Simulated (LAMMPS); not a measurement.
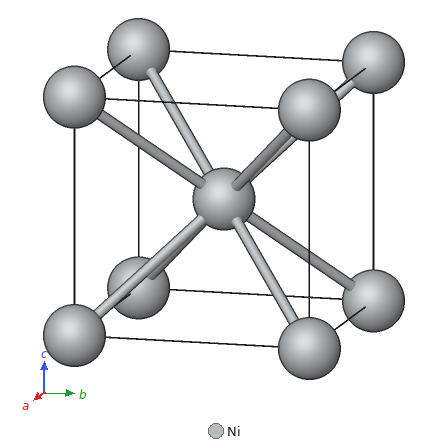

System: Ni, space group Im-3m (No. 229). The picture shows the conventional cell.

Input of the run:
```
units metal
atom_style atomic
boundary p p p
atom_modify map array
read_data data.Ni
pair_style snap
pair_coeff * * Ni_Zuo_JPCA2020.snapcoeff Ni_Zuo_JPCA2020.snapparam Ni
neighbor 2.0 bin
neigh_modify every 1 delay 0 check yes one 10000 page 200000
thermo_style custom step temp pe ke etotal press pxx pyy pzz pyz pxz pxy lx ly lz xy xz yz fmax
thermo_modify norm no format float %.10g
thermo 1
dump d all custom 1 dump.txt id type xsu ysu zsu fx fy fz
dump_modify d sort id format float %.9g
run 0
undump d
thermo 0
thermo_style custom step pe press vol pxx pyy pzz pyz pxz pxy fmax
thermo_modify norm no format float %.10g
change_box all x scale 0.979586108716 y scale 0.979586108716 z scale 0.979586108716 xy final $(xy*0.979586108716) xz final $(xz*0.979586108716) yz final $(yz*0.979586108716) remap units box
run 0
print "eos $(vol/atoms:%.8f) $(pe/atoms:%.9f) $(press:%.4f)"
change_box all x scale 1.007042485551 y scale 1.007042485551 z scale 1.007042485551 xy final $(xy*1.007042485551) xz final $(xz*1.007042485551) yz final $(yz*1.007042485551) remap units box
run 0
print "eos $(vol/atoms:%.8f) $(pe/atoms:%.9f) $(press:%.4f)"
change_box all x scale 1.006896769663 y scale 1.006896769663 z scale 1.006896769663 xy final $(xy*1.006896769663) xz final $(xz*1.006896769663) yz final $(yz*1.006896769663) remap units box
run 0
print "eos $(vol/atoms:%.8f) $(pe/atoms:%.9f) $(press:%.4f)"
change_box all x scale 1.006756961724 y scale 1.006756961724 z scale 1.006756961724 xy final $(xy*1.006756961724) xz final $(xz*1.006756961724) yz final $(yz*1.006756961724) remap units box
run 0
print "eos $(vol/atoms:%.8f) $(pe/atoms:%.9f) $(press:%.4f)"
change_box all x scale 1.006622709560 y scale 1.006622709560 z scale 1.006622709560 xy final $(xy*1.006622709560) xz final $(xz*1.006622709560) yz final $(yz*1.006622709560) remap units box
run 0
print "eos $(vol/atoms:%.8f) $(pe/atoms:%.9f) $(press:%.4f)"
change_box all x scale 1.006493688448 y scale 1.006493688448 z scale 1.006493688448 xy final $(xy*1.006493688448) xz final $(xz*1.006493688448) yz final $(yz*1.006493688448) remap units box
run 0
print "eos $(vol/atoms:%.8f) $(pe/atoms:%.9f) $(press:%.4f)"
change_box all x scale 1.006369598483 y scale 1.006369598483 z scale 1.006369598483 xy final $(xy*1.006369598483) xz final $(xz*1.006369598483) yz final $(yz*1.006369598483) remap units box
run 0
print "eos $(vol/atoms:%.8f) $(pe/atoms:%.9f) $(press:%.4f)"
```

Run as:
```bash
lmp -in in.lammps -log none -nocite
```

Computed with LAMMPS 22 Jul 2025 update 4: interatomic potential or force field; energies at scaled volumes of the given cell, shape and fractions fixed unless a setting frees them, counted from the fit's minimum, third-order Birch-Murnaghan fit.

```json
{"setting": "method", "value": "SNAP"}
{"setting": "potentials", "value": "Ni_Zuo_JPCA2020.snap"}
```

What does the calculation give for the energy against volume? The volume takes the values 9.96, 10.17, 10.39, 10.60, 10.81, 11.02, 11.23 Å³/atom.

A third-order Birch–Murnaghan fit gives V0 = 10.91 Å³/atom, B0 = 224 GPa. The energy is 73.33 meV/atom at volume 9.96 Å³/atom and 6.11 meV/atom at 11.23 Å³/atom; the lowest computed point is at volume 10.81 Å³/atom (0.70 meV/atom), in a single well.

| volume (Å³/atom) | energy (meV/atom) |
| --- | --- |
| 9.96 | 73.33 |
| 10.17 | 41.98 |
| 10.39 | 20.25 |
| 10.60 | 6.87 |
| 10.81 | 0.70 |
| 11.02 | 0.74 |
| 11.23 | 6.11 |

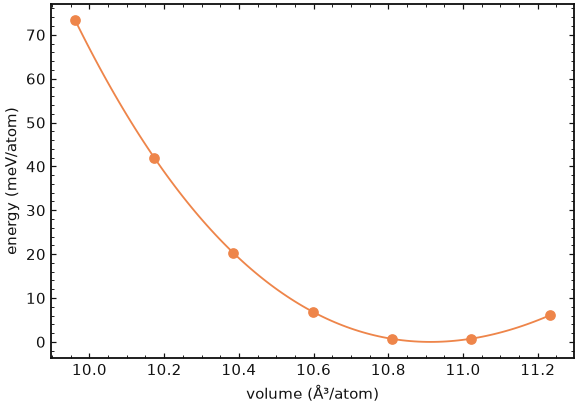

Run time: the LAMMPS run behind this took 0.1 s (wall time) on one thread of Arm Neoverse V1. The host was shared with other jobs.
